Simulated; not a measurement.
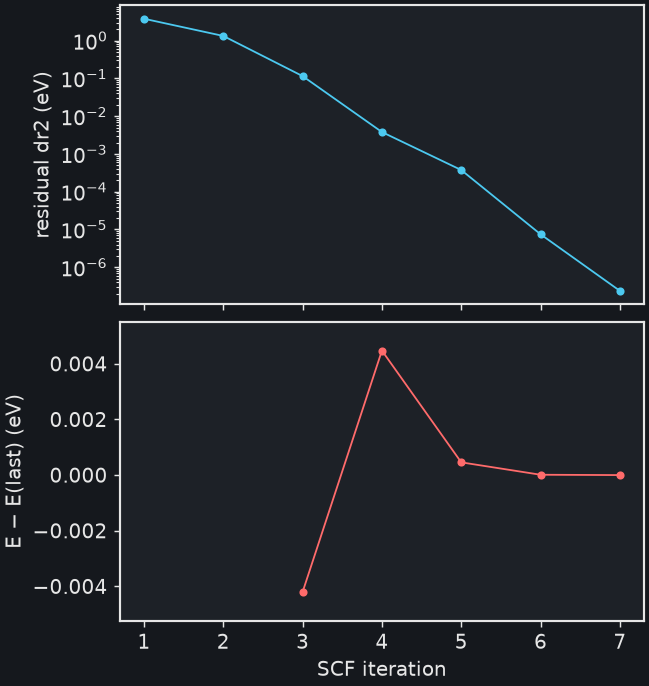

The plot shows the SCF iterations of a calculation: density residual dr2, Harris–Foulkes energy less its last value. The first two energies lie far off the scale and aren't drawn.

SnO₂ (6 atoms in the cell), run with an electronic-structure code.

```
crystal:
  lattice:
    - [4.8265233639, 0.0, 0.0]
    - [0.0, 4.8283705393, 0.0]
    - [0.0, 0.0, 3.2381611879]
  atoms:
    - { symbol: Sn, position: [0.5, 0.5, 0.5] }
    - { symbol: Sn, position: [0.0, 0.0, 0.0] }
    - { symbol: O, position: [0.30649712, 0.3066609273, 0.0] }
    - { symbol: O, position: [0.80649712, 0.1933390727, 0.5] }
    - { symbol: O, position: [0.19350288, 0.8066609273, 0.5] }
    - { symbol: O, position: [0.69350288, 0.6933390727, 0.0] }
basis:
  ecutwfc: 420
kpoints:
  mp_grid: { grid: [6, 6, 8] }
hamiltonian:
  xc: pbe
  pseudopotentials: { kind: paw_fr }
scf:
  occupations: { method: gaussian, width: 0.02 }
output:
  forces: true
  eigenvalues: true
  stress: true
magnetization:
  noncollinear: true
  spin_orbit: true
```

Run as:
```bash
dft run input.yaml --threads 1 --pin off --max-ram 2560MiB --backend cpu --events-out ev --progress --plain --runs-dir out
```

Was self-consistency reached?

It did not finish: the time limit cut it off after 7 iterations. The residual is still falling at the last step (down to 2.4 × 10⁻⁷). From the first spectrum the program read the system as an insulator and chose the Resta preconditioner.

What is the residual at the start and at the end?

It starts near 4 and ends near 2 × 10⁻⁷ eV.
